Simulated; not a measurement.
# H on the F site in CaF₂: how the atoms around it move

H on the F site in CaF₂, a crystal with space group Fm3̄m: charge state +1, in a supercell of 81 atoms whose total spin moment was set to 1 μB. The atoms were relaxed with PBE.

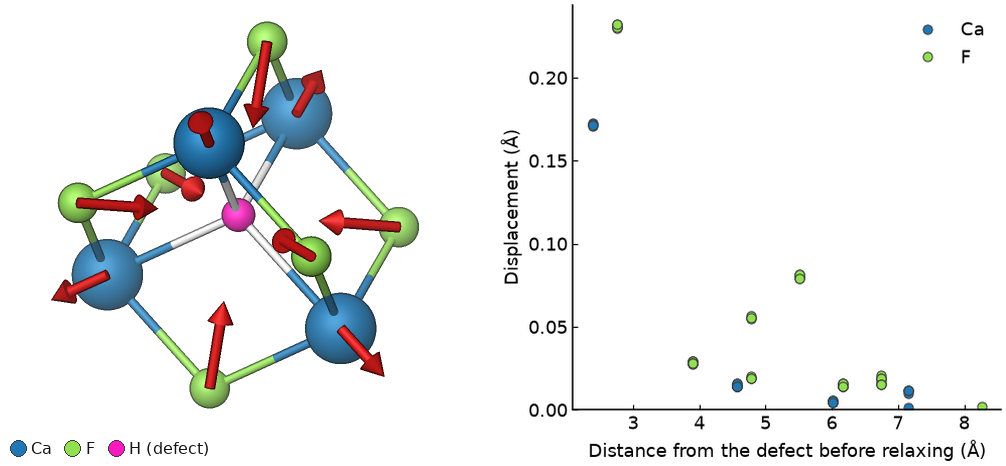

Left: the surroundings of the defect before relaxing, with arrows 6 times as long as the displacements. Right: how far each other atom moves.

The nearest neighbours of the H atom are four Ca. Their distance from it grows from 2.39 to 2.56 Å on average. Six F from farther out come as near as that, 2.52–2.53 Å away. The largest displacement of another atom is 0.23 Å; beyond 5.8 Å, half the shortest distance between a defect and its periodic image, no atom moves by more than 0.03 Å.

Measured cost: 2.2 min on 4 threads of Arm Neoverse V1, shared host (relaxation of atoms, PBE, spin-polarised, Ca27HF53, 81 atoms, charge +1, k-mesh 1×1×1, cutoff 420 eV).
